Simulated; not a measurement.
# Heat capacity of K from its phonons

K, cubic, space group Im3̄m (No. 229), with a = 5.043 Å. The phonons behind the curve were computed with LDA by linear response on a 4 × 4 × 4 mesh of wavevectors (a plane-wave cutoff of 420 eV and 16 × 16 × 16 k-points), at the computed lattice constants.

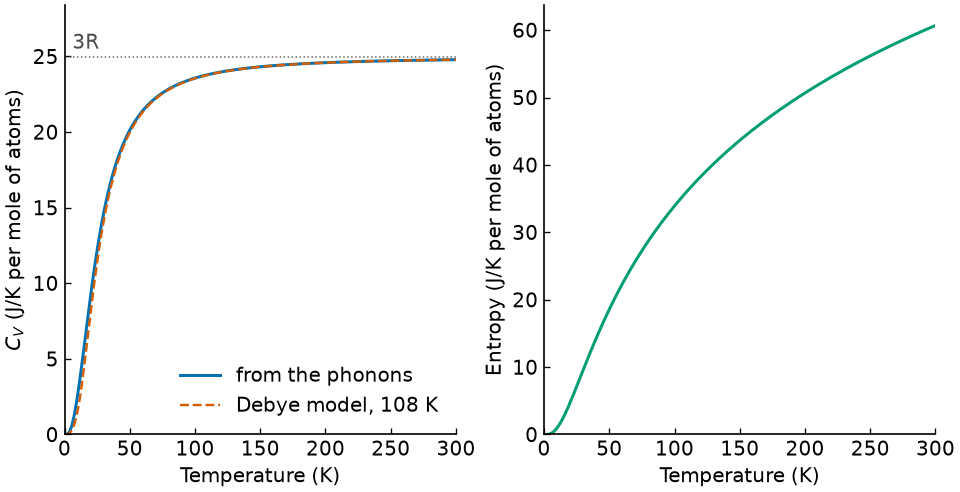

At 300 K the heat capacity is 24.8 J/K per mole of atoms, 99 % of the classical 3R = 24.9. Half of 3R is reached at 26 K and 90 % at 73 K. The highest phonon frequency is 84 cm⁻¹, which corresponds to 122 K: far below that temperature the stiffest modes are hardly excited. The dashed line is a Debye model with 108 K, taken from the second moment of the spectrum. It departs most near 15 K, where it is 1.3 J/K lower than the sum over the computed modes. The vibrational entropy at 300 K is 60.7 J/K per mole of atoms. All of this is harmonic, at constant volume.

Measured cost: 2 min on 4 threads of Arm Neoverse V2, shared host (DFPT phonons, LDA, K, 1 atom, k-mesh 16×16×16, cutoff 420 eV, q-mesh 4×4×4).
